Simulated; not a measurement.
# How the atoms of MgCdTe₂ vibrate

MgCdTe₂ in the tetragonal space group P4̄m2. The arrows show how the atoms move in two of the vibrations at the zone centre; half a period later all arrows turn round. Modes computed with PBEsol by linear response (a plane-wave cutoff of 420 eV and 8 × 8 × 6 k-points), at the computed lattice constants.

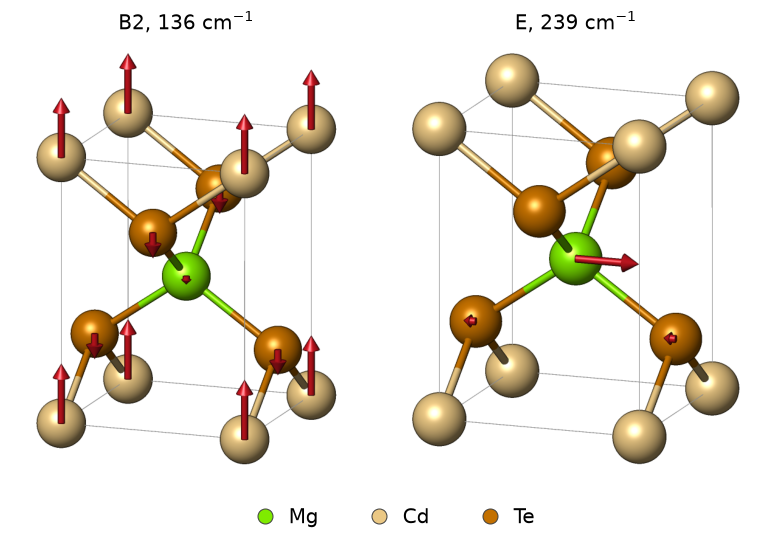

The B2 mode at 136 cm⁻¹: Cd has 71 % of the kinetic energy. The E mode at 239 cm⁻¹ is twofold, so the motion can also point elsewhere; in it only Mg and Te atoms move.

The structure is taken as given: this run doesn't tell whether it is the form that the compound takes at room conditions.

Measured cost: 67 s on 4 threads of Intel Xeon Platinum 8488C (Sapphire Rapids), shared host (DFPT phonons, PBEsol, MgCdTe2, 4 atoms, k-mesh 8×8×6, cutoff 420 eV).
